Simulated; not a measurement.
# Field-gradient calculation, with input and output: TiC

The run: field-gradient calculation of TiC (R-3m, 2 atoms in the cell). Method and program: DFT, PBE, PAW with the program's default frozen-core files, scalar-relativistic, no spin polarisation.

The structure derives from an entry of the Crystallography Open Database. It belongs to a series of runs on one base structure; here: equal xy, yz and zx shear strains of -2 %, PAW files. Figures and captions count atoms from 1; the log counts them from 0 in places.

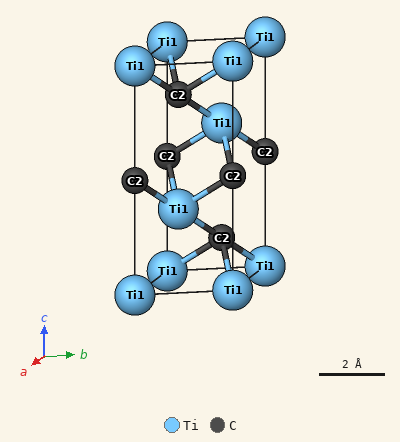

*The structure (ball-and-stick view of the cell 3 times as large as that of the calculation, set on its symmetry axes, seen slightly off an axis; atoms are numbered from 1 in the order of the input).*

Near neighbours in the crystal (not all of them lie inside the picture): Ti has 6 C at 2.16 Å; C has 6 Ti at 2.16 Å.

## Input
```yaml
crystal:
  lattice:
    - [-0.04328, 2.14236, 2.14236]
    - [2.14236, -0.04328, 2.14236]
    - [2.14236, 2.14236, -0.04328]
  atoms:
    - { symbol: Ti, position: [0.0, 0.0, 0.0] }
    - { symbol: C, position: [0.5, 0.5, 0.5] }
kpoints:
  mp_grid: { grid: [16, 16, 16] }
scf:
  occupations: { method: fermi_dirac, width: 0.03 }
hamiltonian:
  xc: pbe
  pseudopotentials: { kind: paw }
output:
  forces: true
  stress: true
  eigenvalues: true
  efg: { contact_densities: true }
  write_density: true
  write_potential: true
  elf: true
  volumetric_format: npy
```

Run as:
```bash
dft run input.yaml --threads 1 --pin off --max-ram 3072MiB --backend cpu --events-out ev --progress --plain --runs-dir out
```

## Log
```
Engine: dft, aarch64-unknown-linux-gnu
Pseudopotentials: kind: paw
Pseudopotential: Ti, paw, valence charge 12, recommended cutoff 420 eV (normal), Ti.paw
Pseudopotential: C, paw, valence charge 4, recommended cutoff 420 eV (normal), C.paw
Functional definition: PBE
  parameter kappa = 0.804
  parameter beta = 0.06672455060314922
  exchange = pbe_x(kappa = kappa, mu = beta*pi^2/3)
  correlation = pbe_c(beta = beta)
Crystal: 2 atoms, lattice volume = 20.261 Å³
Basis set: ecut = 420 eV, 393 PW (Γ), exchange–correlation on 48×48×48 points (8 copies of the dense FFT grid, shifted against one another)
Bands: 12, of which v1, the nominal top of the filled ones, is band 8 counted from 1 (7 counted from 0)
Symmetry: 12 space group operations
Space group: R-3m (ITA 166), of the structure as read, at distance tolerance 2.7e-5 Å
k-points: 417 of 4096
Non-local potential: Ti, projectors of the file, l = 0: 3, l = 1: 2, l = 2: 3, l = 3: 1
Non-local potential: C, projectors of the file, l = 0: 2, l = 1: 2, l = 2: 1
PAW form: soft (Blöchl's): semilocal exchange-correlation on the pseudo side does not see the compensation charge
PAW one-centre angular grid: Ti, 590 points (default); XC on 64 Gauss nodes
PAW one-centre angular grid: C, 110 points (default); XC on 64 Gauss nodes
Initial density: superposition of atomic densities (neutral atoms: chi_scale 0, normalization atom), corrected by the library's trained network
Initial wavefunctions: pseudopotential atomic-orbital guess
Functional: x = pbe(κ = 0.804, μ = 0.2195149727645171), c = pbe(β = 0.06672455060314922)
SCF iter   1: F=—  HF=-2752.260149 eV  |F-HF|=—  |Δ(HF+E_count)|=         —  Δρ=3.77e-3  dr2=2.02e-3  ethr=1.77e-3  ⟨swp⟩=4.2  Hψ=23728  notcnv=0
preconditioner: auto → none  [metal: Δε(μ)=0.051 eV  Ē_g=7.870 eV  σ=0.030 eV  W_gap=0.38  n_scr=8 (ndim 8)  ℏωp=23.3 eV  f_vac=0.000  D(μ)=0.23/eV (n_scr^D=0)  sad-step TF]
SCF iter   2: F=—  HF=-2752.259723 eV  |F-HF|=—  |Δ(HF+E_count)|=   4.26e-4  Δρ=2.38e-3  dr2=9.32e-4  ethr=1.26e-5  ⟨swp⟩=1.0  Hψ=8340  notcnv=0
SCF iter   3: F=—  HF=-2752.259613 eV  |F-HF|=—  |Δ(HF+E_count)|=   1.10e-4  Δρ=1.72e-4  dr2=1.80e-6  ethr=5.82e-6  ⟨swp⟩=2.1  Hψ=5781  notcnv=0  defer=1
SCF iter   4: F=—  HF=-2752.259616 eV  |F-HF|=—  |Δ(HF+E_count)|=   3.78e-6  Δρ=2.42e-5  dr2=6.56e-8  ethr=1.13e-8  ⟨swp⟩=2.3  Hψ=7812  notcnv=0  defer=1
iter 5 did not close the SCF: its close was put off for the readings that it lacked (scf_convergence_deferred on its scf_iter line)
SCF iter   5: F=-2752.259616 eV  HF=-2752.259616 eV  |F-HF|=1.33e-9  |Δ(HF+E_count)|=   2.00e-8  Δρ=5.40e-6  dr2=3.36e-9  ethr=4.10e-10  ⟨swp⟩=2.1  Hψ=8019  notcnv=0  defer=1
SCF iter   6: F=-2752.259616 eV  HF=-2752.259616 eV  |F-HF|=5.91e-12  |Δ(HF+E_count)|=   1.52e-9  Δρ=3.82e-7  dr2=1.48e-11  ethr=2.10e-11  ⟨swp⟩=4.0  Hψ=21454  notcnv=0
SCF 1 converged in 6 iterations: F = -2752.259616 eV  dr2 = 1.48e-11
  greatest PAW one-centre occupation: 0.999 electrons in one spin orbital (limit 2), on the Ti atom at site 0 (counted from 0), in its partial waves of l = 0
```

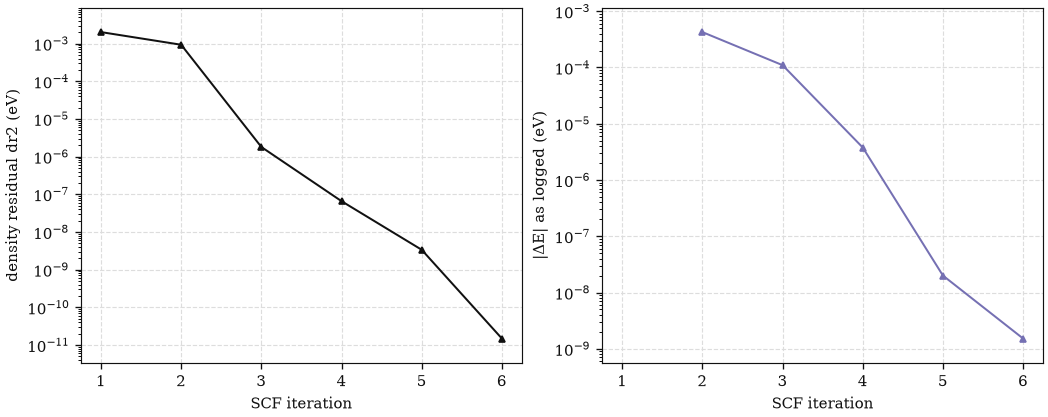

*Convergence of the self-consistent field: density residual dr2 and size of the energy change against the SCF iteration.*

The residual falls at every step.

```
SCF converged after 6 iterations
Free energy (F): -2752.259616 eV
Harris-Foulkes:  -2752.259616 eV  (|F-HF|=5.91e-12)
Internal energy: -2752.258906 eV  (E = F + TS)
E sigma→0 (E₀):  -2752.259261 eV
Entropy (-TS):   -0.000711 eV (-0.355 meV/atom)
Fermi energy:    14.741386 eV
--- Per-component energies (eV) ---
  E_band       = -110.142146
  E_kinetic    = 362.491465
  E_local      = -773.782916  (includes V_loc(G=0)·N_el)
  E_nonlocal   = 31.981707
  E_hartree    = 314.292978
  E_xc         = -147.466012
  E_vxc        = -184.163032  (∫ρ·V_xc dr)
  E_paw        = -1145.260388  (= ΣΔE_a)
  E_vpaw       = -175.255451  (= ΣTr[D̂ρ^β])
  E_aug_tail   = 0.000157  (compensation charges beyond the density's cutoff)
  E_ewald      = -1394.515897
  E_smearing   = -0.000711  (= −TS)
  E_closure    = -0.000000  (closes the sum)
  Σ components = -2752.259616   (vs F -2752.259616, Δ=0.00e0)
--- Forces (eV/Å), atoms counted from 1 ---
  atom   1  Ti    -0.00000000    -0.00000000     0.00000000
  atom   2  C     -0.00000000    -0.00000000    -0.00000000
  max |Σ_I F_I| component: 2.83e-30 eV/Å
--- Stress (GPa, compression-positive) ---
        0.950152       3.144427       3.144427
        3.144427       0.950152       3.144427
        3.144427       3.144427       0.950152
  P = ⅓ Tr σ = 0.9502 GPa (9.502 kbar)
--- PAW observables at the nuclei: V_zz in 10²¹ V/m², potentials from the cell's mean, atoms counted from 1 ---
  atom   1  Ti V_zz =    +0.148231   η = 0.0000   by run symmetry: allowed
            electrostatic potential = -2533.088851 V   contact ρ = 56786.430253 e/Å³
  atom   2  C  V_zz =    +0.186355   η = 0.0000   by run symmetry: allowed
            electrostatic potential = -422.292236 V   contact ρ = 869.925681 e/Å³
--- Band table (eV; the first three rows and the last of 417) ---
  k-point 0: bands = ["-41.7984", "-17.8378", "-17.8378", "-17.8162", "2.3258", "15.3382", "15.3382", "15.6302", "16.3394", "16.3394", "16.4804", "16.4804"]
  k-point 1: bands = ["-41.7957", "-17.8560", "-17.8392", "-17.8196", "2.4138", "14.9135", "15.1141", "15.3796", "15.7598", "15.8734", "16.6180", "17.4132"]
  k-point 2: bands = ["-41.7879", "-17.9106", "-17.8434", "-17.8261", "2.6722", "14.0401", "14.3675", "14.6009", "15.8141", "15.9719", "16.9708", "18.4811"]
  k-point 416: bands = ["-41.7154", "-18.3473", "-17.8953", "-17.8953", "5.9816", "8.9014", "11.6600", "11.6600", "17.7572", "17.7572", "18.9864", "22.7102"]
```

## File rho_z.tsv
```
# z_ang	rho[e/angstrom^3]
# format = dft-planar-average/11
# lattice	-0.043280000	2.142360000	2.142360000
# lattice	2.142360000	-0.043280000	2.142360000
# lattice	2.142360000	2.142360000	-0.043280000
# sites	2
# site	22	0.000000000	0.000000000	0.000000000
# site	6	2.120720000	2.120720000	2.120720000
0.000000	1.405401e0
0.126253	1.369297e0
0.252505	1.262666e0
0.378758	1.096419e0
0.505011	8.995005e-1
0.631263	7.148476e-1
0.757516	5.806242e-1
0.883769	5.118509e-1
1.010021	4.965741e-1
1.136274	5.084933e-1
1.262527	5.253702e-1
1.388779	5.371534e-1
1.515032	5.412516e-1
1.641284	5.371534e-1
1.767537	5.253702e-1
1.893790	5.084933e-1
2.020042	4.965741e-1
2.146295	5.118509e-1
2.272548	5.806242e-1
2.398800	7.148476e-1
2.525053	8.995005e-1
2.651306	1.096419e0
2.777558	1.262666e0
2.903811	1.369297e0
```

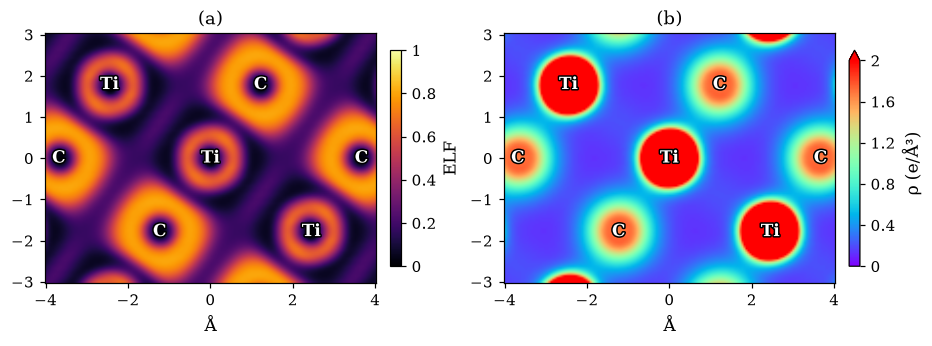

*(a) ELF; (b) valence pseudo-density on the (110) plane of the conventional cell.*

Ti–C (2.16 Å): ρ is about 0.51 e/Å³ halfway; the ELF is about 0.30 at the midpoint (a polar contact without a shared pair, in a metal). Away from the nuclei the density in this plane falls to 0.13 e/Å³ at its lowest. The strong features right at Ti lie inside the PAW spheres (semicore, d or f shells) and say nothing about bonding. The fields are those of the smooth PAW valence density.

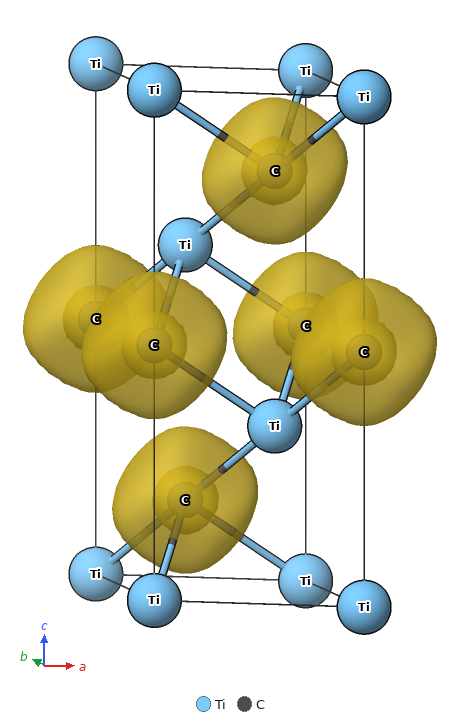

*Isosurface of the electron localisation function at 0.65 (yellow), seen slightly off an axis. Core shells and regions of very low density are left out. Sticks mark near contacts. The outline is the cell set on symmetry axes.*

Along the contacts the grid gives the following. Ti–C (2.16 Å): the ELF is about 0.30 at the midpoint (no shared pair; the contact is polar).

## Results in brief

| quantity | value |
| --- | --- |
| outcome | converged |
| space group (tolerance 0.01 Å) | R-3m (166) |
| electrons treated | 16 |
| free energy | −2752.2596 eV |
| Fermi energy | 14.741 eV |
| pressure | 0.95 GPa |
| field gradient V_zz (10²¹ V/m²) | Ti 0.15, C 0.19 |
| largest force (length of the vector) | under 0.001 eV/Å |
| hardware | 1 thread of Arm Neoverse V2, 24 GiB of memory available, shared host |
| wall time | 8.3 s |
| peak memory | 0.4 GiB |
